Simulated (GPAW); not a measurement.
# Bands of KCl along high-symmetry lines

KCl, cubic, space group Pm3̄m (No. 221), with a = 3.839 Å. These bands were calculated in GPAW with the LDA functional (a plane-wave cutoff of 450 eV). Dots are the computed points. Zero is the top of the valence band.

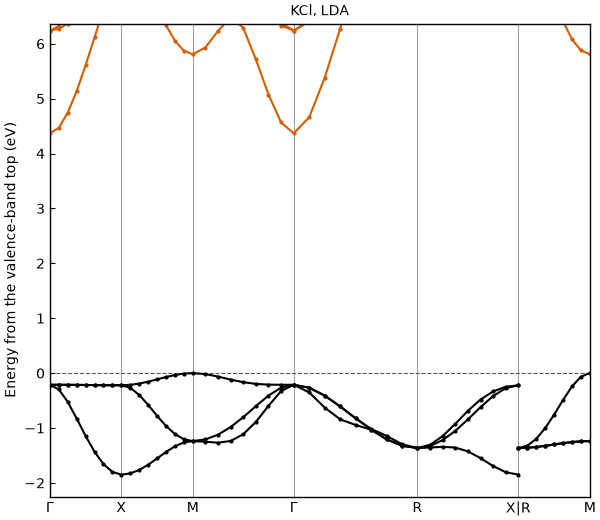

Along this path the valence-band top lies at M and the conduction-band bottom at Γ. That makes an indirect gap of 4.37 eV. Vertical transitions start at 4.58 eV, at Γ. The top valence bands (3 of them) reach down to −1.8 eV. Gaps from LDA tend to fall short of measured ones, often by a third or more. This is not the usual form of KCl, which has the space group Fm3̄m.

Measured cost of this study's runs, whether or not they are used above (GPAW, LDA, KCl, 2 atoms, cutoff 450 eV), all on 4 MPI ranks of Arm Neoverse V1, shared host:

| run | k-mesh | wall time |
| --- | --- | --- |
| SCF | 6×6×6 | 4.9 s |
| bands | – | 6.5 s |

Each time is that of one step. Some steps read the files of earlier runs, which need not all be listed here.
